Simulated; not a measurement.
# Geometry relaxation, with input and output: Ga3SiN3 (part 1 of 3)

The run: geometry relaxation of Ga3SiN3 (slab, 7 atoms in the cell). Method and program: DFT PBE, scalar-relativistic, plane waves, PAW, PAW set soft_1, spin-polarised.

The structure derives from a Materials Project entry. The input holds or restrains some coordinates. Forces given for the steps count only the free coordinates. Figures and captions count atoms from 1; the log counts them from 0 in places.

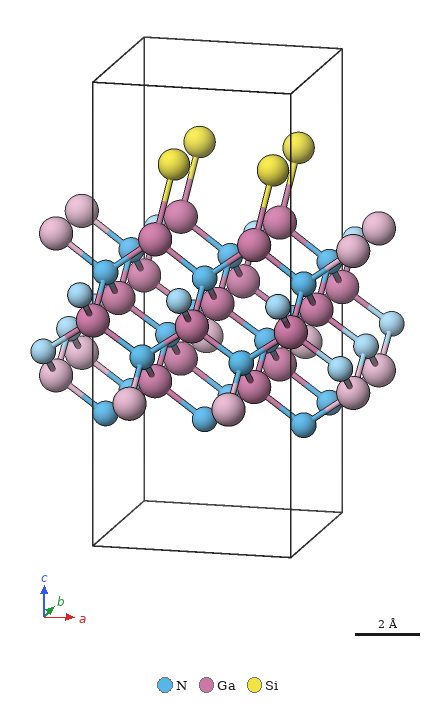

**Figure 1.** The input geometry (ball-and-stick view of the 2 × 2 repeat of the cell, with the vacuum cut short, seen slightly off an axis; neighbours outside the cell are drawn fainter). An atom can appear more than once, as a periodic image. Near neighbours in the periodic cell (some may lie outside the picture): N has 2 Ga at 1.97 Å; Ga has 4 N at 1.94 to 2.00 Å; N has 4 Ga at 1.94 to 2.00 Å; Ga has 2 N at 1.99 Å and 1 Si at 2.43 Å; Si has 1 Ga at 2.43 Å.

**Input file**
```yaml
crystal:
  lattice:
    - [3.2165072845, 0.0, 0.0]
    - [0.0, 3.2165072845, 0.0]
    - [0.0, 0.0, 21.2198072894]
  atoms:
    - { symbol: "N", position: [0.0, 0.5, 0.1885031257] }
    - { symbol: Ga, position: [0.5, 0.5, 0.2420948968] }
    - { symbol: "N", position: [0.5, 0.0, 0.295686668] }
    - { symbol: Ga, position: [0.0, 0.0, 0.3470972838] }
    - { symbol: "N", position: [0.0, 0.5, 0.402997064] }
    - { symbol: Ga, position: [0.5, 0.5, 0.4580535137] }
    - { symbol: Si, position: [0.625, 0.75, 0.5643141197], spin: 2.0 }
basis:
  ecutwfc: 420
kpoints:
  mp_grid: { grid: [8, 8, 1] }
hamiltonian:
  xc: pbe
  pseudopotentials: { kind: paw, paw: { folder: soft_1 } }
scf:
  occupations: { method: gaussian, width: 0.05 }
output:
  forces: true
  eigenvalues: true
  populations: true
  write_density: true
  write_potential: true
  elf: true
  volumetric_format: npy
magnetization:
  spin_polarized: true
relax:
  adjacent_minimum: "off"
  f_tol: 0.025
  max_steps: 16
  constraints: [{ sites: [0, 1, 2, 3, 4, 5] }, { sites: [6], fix: xy }]
efield:
  axis: 3
  dipole_correction: true
  ramp_width: 0.04
```

Launched with:
```bash
dft run input.yaml --threads 2 --pin off --max-ram 6144MiB --backend cpu --events-out ev --progress --plain --runs-dir out
```

**The program's output**
```
Engine: dft, x86_64-unknown-linux-gnu
Pseudopotentials: kind: paw
Pseudopotential: N, paw, valence charge 5, recommended cutoff 420 eV (normal), [file]
Pseudopotential: Ga, paw, valence charge 13, recommended cutoff 420 eV (normal), [file]
Pseudopotential: Si, paw, valence charge 4, recommended cutoff 420 eV (normal), [file]
Functional definition: PBE
  parameter kappa = 0.804
  parameter beta = 0.06672455060314922
  exchange = pbe_x(kappa = kappa, mu = beta*pi^2/3)
  correlation = pbe_c(beta = beta)
Crystal: 7 atoms, lattice volume = 219.538 Å³
Basis set: ecut = 420 eV, 4303 PW (Γ), exchange–correlation on 48×48×288 points (8 copies of the dense FFT grid, shifted against one another)
Bands: 37, of which v1, the nominal top of the filled ones, is band 29 counted from 1 (28 counted from 0)
Symmetry: 1 space group operations
k-points: 34 of 64 (time reversal used)
Non-local potential: N, projectors of the file, l = 0: 2, l = 1: 2, l = 2: 1
Non-local potential: Ga, projectors of the file, l = 0: 2, l = 1: 2, l = 2: 3, l = 3: 1
Non-local potential: Si, projectors of the file, l = 0: 2, l = 1: 2, l = 2: 1
PAW form: soft (Blöchl's): semilocal exchange-correlation on the pseudo side does not see the compensation charge
PAW one-centre angular grid: N, 110 points (default); XC on 64 Gauss nodes
PAW one-centre angular grid: Ga, 590 points (default); XC on 64 Gauss nodes
PAW one-centre angular grid: Si, 110 points (default); XC on 64 Gauss nodes
Initial density: superposition of atomic densities (neutral atoms: chi_scale 0, normalization atom)
Starting moments: Σ|m| = 2 μB on 1 of 7 sites
Initial wavefunctions: pseudopotential atomic-orbital guess
Functional: x = pbe(κ = 0.804, μ = 0.2195149727645171), c = pbe(β = 0.06672455060314922)
SCF iter   1: F=—  HF=-13140.776979 eV  |F-HF|=—  |Δ(HF+E_count)|=         —  Δρ=5.44e-2 (↑5.44e-2 ↓5.09e-2)  dr2=1.04e2  dr2_m=2.20e-1  M=0.658 μB ∫|m|=0.672 μB  β_m=0.30  ethr=3.10e-3  p=-0.000 e·Å  D=-2.98e-6 V/Å  ΔV_dip=0.00 eV  dr2_dipole=5.46e1  V_vac-E_F(+/−)=7.44/7.44 eV  ⟨swp⟩=7.5  Hψ=11774  notcnv=0  defer=7
efield: sawtooth ramp at fractional position 0.8564 (placed from the atoms, in the widest stretch of the axis that holds none; the zero of the levels goes with the place), width 0.0400; the density the first Hamiltonian is built on has a dipole p = -0.000 e·Å; the dipole correction subtracts the counter field D = -2.98e-6 V/Å, which shifts the + side's vacuum level by +0.00 eV against the − side's; the planar-averaged density in the ramp window peaks in size at 5.2e-6 e/Å³
preconditioner: auto → LDOS  [metal: Δε(μ)=0.011 eV  Ē_g=14.350 eV  σ=0.050 eV  W_gap=0.12  n_scr=42 (ndim 8)  ℏωp=19.1 eV  f_vac=0.480  D(μ)=2.08/eV (n_scr^D=8)]
spin=Collinear: LDOS preconditioning applied to the charge; magnetization (m = ρ↑ − ρ↓) channel mixes plain (no charge-response kernel on spin).
SCF iter   2: F=—  HF=-13231.738993 eV  |F-HF|=—  |Δ(HF+E_count)|=    9.10e1  Δρ=1.16e-1 (↑1.12e-1 ↓1.16e-1)  dr2=1.87e3  dr2_m=1.53e-1  M=0.344 μB ∫|m|=0.469 μB  β_m=0.30  ethr=3.10e-3  p=1.403 e·Å  D=1.16e0 V/Å  ΔV_dip=-24.54 eV  dr2_dipole=1.12e3  V_vac-E_F(+/−)=0.11/24.65 eV  ⟨swp⟩=11.2  Hψ=10454  notcnv=0  defer=243  κ⁻¹=1.0e0(r=1)
SCF iter   3: F=—  HF=-13135.476659 eV  |F-HF|=—  |Δ(HF+E_count)|=    9.63e1  Δρ=3.14e-2 (↑3.09e-2 ↓3.14e-2)  dr2=1.98e1  dr2_m=5.40e-2  M=0.194 μB ∫|m|=0.335 μB  β_m=0.30  ethr=3.10e-3  p=0.201 e·Å  D=1.65e-1 V/Å  ΔV_dip=-3.51 eV  dr2_dipole=4.39e0  V_vac-E_F(+/−)=5.61/9.12 eV  ⟨swp⟩=5.7  Hψ=8296  notcnv=0  defer=194  κ⁻¹=8.4e-4(r=2)
SCF iter   4: F=—  HF=-13133.958459 eV  |F-HF|=—  |Δ(HF+E_count)|=    1.52e0  Δρ=1.77e-2 (↑1.77e-2 ↓1.70e-2)  dr2=3.75e0  dr2_m=3.71e-2  M=0.112 μB ∫|m|=0.219 μB  β_m=0.30  ethr=3.10e-3  p=0.178 e·Å  D=1.47e-1 V/Å  ΔV_dip=-3.12 eV  dr2_dipole=3.86e-1  V_vac-E_F(+/−)=5.72/8.83 eV  ⟨swp⟩=3.8  Hψ=4608  notcnv=0  defer=196  κ⁻¹=4.4e-4(r=3)
SCF iter   5: F=—  HF=-13134.016367 eV  |F-HF|=—  |Δ(HF+E_count)|=   5.79e-2  Δρ=1.73e-2 (↑1.57e-2 ↓1.73e-2)  dr2=1.99e1  dr2_m=2.03e-2  M=0.089 μB ∫|m|=0.187 μB  β_m=0.30  ethr=3.10e-3  p=0.253 e·Å  D=2.09e-1 V/Å  ΔV_dip=-4.43 eV  dr2_dipole=1.23e1  V_vac-E_F(+/−)=4.59/9.02 eV  ⟨swp⟩=3.5  Hψ=4203  notcnv=0  defer=209  κ⁻¹=1.0e-4(r=4)
SCF iter   6: F=—  HF=-13133.665047 eV  |F-HF|=—  |Δ(HF+E_count)|=   3.51e-1  Δρ=9.41e-3 (↑9.29e-3 ↓9.41e-3)  dr2=1.12e0  dr2_m=8.06e-3  M=0.150 μB ∫|m|=0.189 μB  β_m=0.30  ethr=3.10e-3  p=0.212 e·Å  D=1.75e-1 V/Å  ΔV_dip=-3.70 eV  dr2_dipole=1.79e-1  V_vac-E_F(+/−)=5.20/8.91 eV  ⟨swp⟩=2.2  Hψ=3132  notcnv=0  defer=192  κ⁻¹=6.2e-6(r=5)
SCF iter   7: F=—  HF=-13133.574133 eV  |F-HF|=—  |Δ(HF+E_count)|=   9.09e-2  Δρ=5.05e-3 (↑4.50e-3 ↓5.05e-3)  dr2=8.31e-1  dr2_m=5.72e-3  M=0.089 μB ∫|m|=0.147 μB  β_m=0.30  ethr=1.93e-3  p=0.218 e·Å  D=1.80e-1 V/Å  ΔV_dip=-3.81 eV  dr2_dipole=4.75e-1  V_vac-E_F(+/−)=5.03/8.84 eV  ⟨swp⟩=3.1  Hψ=3175  notcnv=0  defer=190  κ⁻¹=1.0e-6(r=6)
SCF iter   8: F=—  HF=-13133.559295 eV  |F-HF|=—  |Δ(HF+E_count)|=   1.48e-2  Δρ=5.61e-3 (↑5.61e-3 ↓5.09e-3)  dr2=7.00e-1  dr2_m=5.17e-3  M=0.035 μB ∫|m|=0.093 μB  β_m=0.35  ethr=1.43e-3  p=0.188 e·Å  D=1.55e-1 V/Å  ΔV_dip=-3.29 eV  dr2_dipole=3.16e-1  V_vac-E_F(+/−)=5.30/8.59 eV  ⟨swp⟩=2.1  Hψ=3076  notcnv=0  defer=189
Mixer restart at iter 8: flushing history
spin-set hold released at iteration 8 (site moments contracting): the magnetisation degrees of freedom join the quasi-Newton model from the next iteration; the mixer history was flushed
SCF iter   9: F=—  HF=-13133.549658 eV  |F-HF|=—  |Δ(HF+E_count)|=   9.64e-3  Δρ=4.39e-3 (↑4.39e-3 ↓3.97e-3)  dr2=4.14e-1  dr2_m=2.38e-3  M=0.042 μB ∫|m|=0.082 μB  β_m=0.59  ethr=1.21e-3  p=0.187 e·Å  D=1.54e-1 V/Å  ΔV_dip=-3.28 eV  dr2_dipole=1.79e-1  V_vac-E_F(+/−)=5.26/8.54 eV  ⟨swp⟩=1.1  Hψ=2466  notcnv=0  defer=187
density mixer auto → msr1: a metal under ldos (density of states about μ 1.04 of a free-electron gas's, 42 screened modes)
SCF iter  10: F=—  HF=-13133.538668 eV  |F-HF|=—  |Δ(HF+E_count)|=   1.10e-2  Δρ=1.98e-3 (↑1.98e-3 ↓1.96e-3)  dr2=4.91e-2  dr2_m=3.79e-4  M=0.038 μB ∫|m|=0.058 μB  β_m=0.54  ethr=7.13e-4  p=0.184 e·Å  D=1.51e-1 V/Å  ΔV_dip=-3.21 eV  dr2_dipole=6.13e-3  V_vac-E_F(+/−)=5.19/8.40 eV  ⟨swp⟩=2.2  Hψ=2717  notcnv=0  defer=186
SCF iter  11: F=—  HF=-13133.537691 eV  |F-HF|=—  |Δ(HF+E_count)|=   9.76e-4  Δρ=1.74e-3 (↑1.74e-3 ↓1.20e-3)  dr2=2.85e-2  dr2_m=9.48e-4  M=0.059 μB ∫|m|=0.077 μB  β_m=0.54  ethr=8.46e-5  p=0.181 e·Å  D=1.49e-1 V/Å  ΔV_dip=-3.16 eV  dr2_dipole=3.14e-3  V_vac-E_F(+/−)=5.20/8.36 eV  ⟨swp⟩=1.8  Hψ=2829  notcnv=0  defer=187
SCF iter  12: F=—  HF=-13133.543707 eV  |F-HF|=—  |Δ(HF+E_count)|=   6.02e-3  Δρ=2.73e-3 (↑2.73e-3 ↓1.93e-3)  dr2=3.44e-2  dr2_m=8.62e-3  M=0.198 μB ∫|m|=0.226 μB  β_m=0.39  ethr=4.91e-5  p=0.175 e·Å  D=1.44e-1 V/Å  ΔV_dip=-3.06 eV  dr2_dipole=1.59e-2  V_vac-E_F(+/−)=5.22/8.28 eV  ⟨swp⟩=2.2  Hψ=3334  notcnv=0  defer=187
SCF iter  13: F=-13133.558289 eV  HF=-13133.555396 eV  |F-HF|=2.89e-3  |Δ(HF+E_count)|=   1.17e-2  Δρ=2.67e-3 (↑2.35e-3 ↓2.67e-3)  dr2=6.67e-3  dr2_m=1.11e-2  M=0.292 μB ∫|m|=0.362 μB  β_m=0.60  ethr=4.91e-5  p=0.173 e·Å  D=1.43e-1 V/Å  ΔV_dip=-3.03 eV  dr2_dipole=4.08e-5  V_vac-E_F(+/−)=5.20/8.23 eV  ⟨swp⟩=2.0  Hψ=3494  notcnv=0  defer=187
SCF iter  14: F=-13133.549041 eV  HF=-13133.577904 eV  |F-HF|=2.89e-2  |Δ(HF+E_count)|=   2.25e-2  Δρ=4.08e-3 (↑2.34e-3 ↓4.08e-3)  dr2=3.50e-2  dr2_m=1.40e-2  M=0.447 μB ∫|m|=0.562 μB  β_m=0.82  ethr=1.15e-5  p=0.171 e·Å  D=1.41e-1 V/Å  ΔV_dip=-2.99 eV  dr2_dipole=1.39e-2  V_vac-E_F(+/−)=5.17/8.15 eV  ⟨swp⟩=2.8  Hψ=4269  notcnv=0  defer=189  recentre
SCF iter  15: F=-13133.578190 eV  HF=-13133.575487 eV  |F-HF|=2.70e-3  |Δ(HF+E_count)|=   2.42e-3  Δρ=3.32e-3 (↑2.83e-3 ↓3.32e-3)  dr2=1.28e-2  dr2_m=1.39e-2  M=0.439 μB ∫|m|=0.529 μB  β_m=0.41  ethr=1.15e-5  p=0.171 e·Å  D=1.41e-1 V/Å  ΔV_dip=-2.99 eV  dr2_dipole=1.48e-5  V_vac-E_F(+/−)=5.18/8.17 eV  ⟨swp⟩=2.0  Hψ=3285  notcnv=0  defer=190
SCF iter  16: F=-13133.560661 eV  HF=-13133.597778 eV  |F-HF|=3.71e-2  |Δ(HF+E_count)|=   2.23e-2  Δρ=3.03e-3 (↑2.45e-3 ↓3.03e-3)  dr2=3.32e-2  dr2_m=1.11e-2  M=0.578 μB ∫|m|=0.707 μB  β_m=0.42  ethr=1.15e-5  p=0.166 e·Å  D=1.37e-1 V/Å  ΔV_dip=-2.90 eV  dr2_dipole=1.84e-2  V_vac-E_F(+/−)=5.17/8.07 eV  ⟨swp⟩=2.9  Hψ=4029  notcnv=0  defer=190
SCF iter  17: F=-13133.472698 eV  HF=-13133.626321 eV  |F-HF|=1.54e-1  |Δ(HF+E_count)|=   2.85e-2  Δρ=2.51e-3 (↑1.34e-3 ↓2.51e-3)  dr2=1.03e-1  dr2_m=5.52e-3  M=0.681 μB ∫|m|=0.863 μB  β_m=0.68  ethr=1.15e-5  p=0.154 e·Å  D=1.27e-1 V/Å  ΔV_dip=-2.70 eV  dr2_dipole=6.16e-2  V_vac-E_F(+/−)=5.16/7.86 eV  ⟨swp⟩=3.2  Hψ=5078  notcnv=0  defer=194  recentre
SCF iter  18: F=-13133.637680 eV  HF=-13133.635357 eV  |F-HF|=2.32e-3  |Δ(HF+E_count)|=   9.04e-3  Δρ=2.70e-3 (↑8.50e-4 ↓2.70e-3)  dr2=6.20e-3  dr2_m=5.37e-3  M=0.636 μB ∫|m|=0.827 μB  β_m=0.89  ethr=1.15e-5  p=0.155 e·Å  D=1.28e-1 V/Å  ΔV_dip=-2.71 eV  dr2_dipole=1.38e-4  V_vac-E_F(+/−)=5.18/7.89 eV  ⟨swp⟩=2.4  Hψ=4150  notcnv=0  defer=184
SCF iter  19: F=-13133.556428 eV  HF=-13133.587172 eV  |F-HF|=3.07e-2  |Δ(HF+E_count)|=   4.82e-2  Δρ=6.74e-3 (↑3.37e-3 ↓6.74e-3)  dr2=6.31e-2  dr2_m=4.65e-2  M=0.723 μB ∫|m|=0.968 μB  β_m=0.89  ethr=1.07e-5  p=0.141 e·Å  D=1.17e-1 V/Å  ΔV_dip=-2.47 eV  dr2_dipole=3.15e-2  V_vac-E_F(+/−)=5.22/7.69 eV  ⟨swp⟩=3.7  Hψ=5986  notcnv=0  defer=184  recentre
SCF iter  20: F=-13133.643781 eV  HF=-13133.641012 eV  |F-HF|=2.77e-3  |Δ(HF+E_count)|=   5.38e-2  Δρ=1.53e-3 (↑1.12e-3 ↓1.53e-3)  dr2=9.16e-4  dr2_m=3.33e-3  M=0.631 μB ∫|m|=0.850 μB  β_m=0.95  ethr=1.07e-5  p=0.154 e·Å  D=1.27e-1 V/Å  ΔV_dip=-2.70 eV  dr2_dipole=6.83e-7  V_vac-E_F(+/−)=5.18/7.88 eV  ⟨swp⟩=3.3  Hψ=5864  notcnv=0  defer=181
SCF iter  21: F=-13133.646711 eV  HF=-13133.645908 eV  |F-HF|=8.03e-4  |Δ(HF+E_count)|=   4.90e-3  Δρ=9.00e-4 (↑8.55e-4 ↓9.00e-4)  dr2=4.42e-4  dr2_m=1.46e-3  M=0.622 μB ∫|m|=0.869 μB  β_m=0.97  ethr=1.58e-6  p=0.154 e·Å  D=1.27e-1 V/Å  ΔV_dip=-2.70 eV  dr2_dipole=7.59e-5  V_vac-E_F(+/−)=5.17/7.87 eV  ⟨swp⟩=2.9  Hψ=4800  notcnv=0  defer=182
SCF iter  22: F=-13133.638346 eV  HF=-13133.649584 eV  |F-HF|=1.12e-2  |Δ(HF+E_count)|=   3.68e-3  Δρ=4.33e-4 (↑4.33e-4 ↓3.67e-4)  dr2=6.88e-3  dr2_m=8.08e-5  M=0.599 μB ∫|m|=0.898 μB  β_m=0.97  ethr=7.62e-7  p=0.155 e·Å  D=1.28e-1 V/Å  ΔV_dip=-2.71 eV  dr2_dipole=3.93e-3  V_vac-E_F(+/−)=5.17/7.88 eV  ⟨swp⟩=3.1  Hψ=5347  notcnv=0  defer=182  recentre
SCF iter  23: F=-13133.646258 eV  HF=-13133.648925 eV  |F-HF|=2.67e-3  |Δ(HF+E_count)|=   6.59e-4  Δρ=3.68e-4 (↑3.35e-4 ↓3.68e-4)  dr2=1.77e-3  dr2_m=1.79e-4  M=0.604 μB ∫|m|=0.893 μB  β_m=0.99  ethr=7.62e-7  p=0.154 e·Å  D=1.27e-1 V/Å  ΔV_dip=-2.69 eV  dr2_dipole=1.01e-3  V_vac-E_F(+/−)=5.17/7.86 eV  ⟨swp⟩=2.1  Hψ=4182  notcnv=0  defer=182
SCF iter  24: F=-13133.648471 eV  HF=-13133.649175 eV  |F-HF|=7.04e-4  |Δ(HF+E_count)|=   2.50e-4  Δρ=3.19e-4 (↑3.19e-4 ↓1.35e-4)  dr2=5.43e-4  dr2_m=5.04e-5  M=0.601 μB ∫|m|=0.897 μB  β_m=0.89  ethr=7.62e-7  p=0.154 e·Å  D=1.27e-1 V/Å  ΔV_dip=-2.69 eV  dr2_dipole=2.56e-4  V_vac-E_F(+/−)=5.17/7.87 eV  ⟨swp⟩=2.0  Hψ=3744  notcnv=0  defer=182
SCF iter  25: F=-13133.649238 eV  HF=-13133.649238 eV  |F-HF|=1.94e-7  |Δ(HF+E_count)|=   6.26e-5  Δρ=1.25e-4 (↑9.18e-5 ↓1.25e-4)  dr2=1.62e-5  dr2_m=1.78e-5  M=0.602 μB ∫|m|=0.898 μB  β_m=0.95  ethr=7.62e-7  p=0.154 e·Å  D=1.27e-1 V/Å  ΔV_dip=-2.68 eV  dr2_dipole=1.40e-6  V_vac-E_F(+/−)=5.17/7.86 eV  ⟨swp⟩=2.0  Hψ=3733  notcnv=0  defer=182
SCF iter  26: F=-13133.649224 eV  HF=-13133.649265 eV  |F-HF|=4.14e-5  |Δ(HF+E_count)|=   2.75e-5  Δρ=9.95e-5 (↑5.75e-5 ↓9.95e-5)  dr2=3.37e-5  dr2_m=1.02e-5  M=0.603 μB ∫|m|=0.898 μB  β_m=0.95  ethr=2.69e-8  p=0.154 e·Å  D=1.27e-1 V/Å  ΔV_dip=-2.69 eV  dr2_dipole=1.77e-5  V_vac-E_F(+/−)=5.17/7.86 eV  ⟨swp⟩=25.2  Hψ=31933  notcnv=0
SCF iter  27: F=-13133.649269 eV  HF=-13133.649288 eV  |F-HF|=1.96e-5  |Δ(HF+E_count)|=   2.30e-5  Δρ=5.22e-5 (↑5.22e-5 ↓5.13e-5)  dr2=1.06e-5  dr2_m=3.04e-6  M=0.605 μB ∫|m|=0.898 μB  β_m=0.85  ethr=2.69e-8  p=0.154 e·Å  D=1.27e-1 V/Å  ΔV_dip=-2.69 eV  dr2_dipole=2.85e-6  V_vac-E_F(+/−)=5.17/7.86 eV  ⟨swp⟩=12.9  Hψ=24718  notcnv=0
SCF iter  28: F=-13133.649275 eV  HF=-13133.649289 eV  |F-HF|=1.37e-5  |Δ(HF+E_count)|=   9.65e-7  Δρ=3.43e-5 (↑3.27e-5 ↓3.43e-5)  dr2=1.03e-5  dr2_m=1.60e-6  M=0.606 μB ∫|m|=0.898 μB  β_m=0.85  ethr=1.83e-8  p=0.154 e·Å  D=1.27e-1 V/Å  ΔV_dip=-2.69 eV  dr2_dipole=5.10e-6  V_vac-E_F(+/−)=5.17/7.87 eV  ⟨swp⟩=14.8  Hψ=27036  notcnv=0
SCF iter  29: F=-13133.649292 eV  HF=-13133.649292 eV  |F-HF|=1.47e-7  |Δ(HF+E_count)|=   3.29e-6  Δρ=1.35e-5 (↑7.55e-6 ↓1.35e-5)  dr2=3.21e-7  dr2_m=1.49e-7  M=0.608 μB ∫|m|=0.897 μB  ethr=1.78e-8  p=0.154 e·Å  D=1.27e-1 V/Å  ΔV_dip=-2.70 eV  dr2_dipole=1.99e-9  V_vac-E_F(+/−)=5.17/7.87 eV  ⟨swp⟩=14.7  Hψ=23739  notcnv=0
at 4 of the mixer's solves, the last at iteration 18, it left a direction of its history that read negative out of its fit and stepped the other way along it
SCF 1 converged in 29 iterations: F = -13133.649292 eV  dr2 = 3.21e-7
  Residual-converged pass: ⟨swp⟩=1.0  Hψ=2791  notcnv=0  max |occ|·‖R‖ = 7.0e-9 eV (tolerance 1.0e-8 eV)  dr2=3.21e-7  dr2_m=1.49e-7  dr2_onsite=1.20e-7  max |Δocc| = 5.6e-10
  greatest PAW one-centre occupation: 0.996 electrons in one spin orbital (limit 2), on the Ga atom at site 1 (counted from 0), in its partial waves of l = 2
relax step   1: F+E_penalty+E_count = -13133.64929227 eV  Δ(F+E_penalty+E_count) = +0.000e0 eV  max|allowed force component| = 9.214e-2 eV/Å  Δτ_max = 0.0000 Å  (29 SCF iters, dr2 threshold 1.56e-5 eV, accepted)
Initial density: handed on by an earlier stage of this run
Starting moments: Σ|m| = 2 μB on 1 of 7 sites; this step starts from the density that it was given
Initial wavefunctions: those handed on with the density
iter 1 solved again at ethr=3.15e-6 eV; its pass at ethr=3.10e-3 eV (dr2=1.83e-3 eV) is discarded
```

Cost: the PBE relaxation behind this (7 atoms in its input) took 2.4 min on 2 threads of Intel Xeon Platinum 8488C (Sapphire Rapids), with a peak memory of 0.77 GiB. The host was shared with other jobs. The program was a development build.
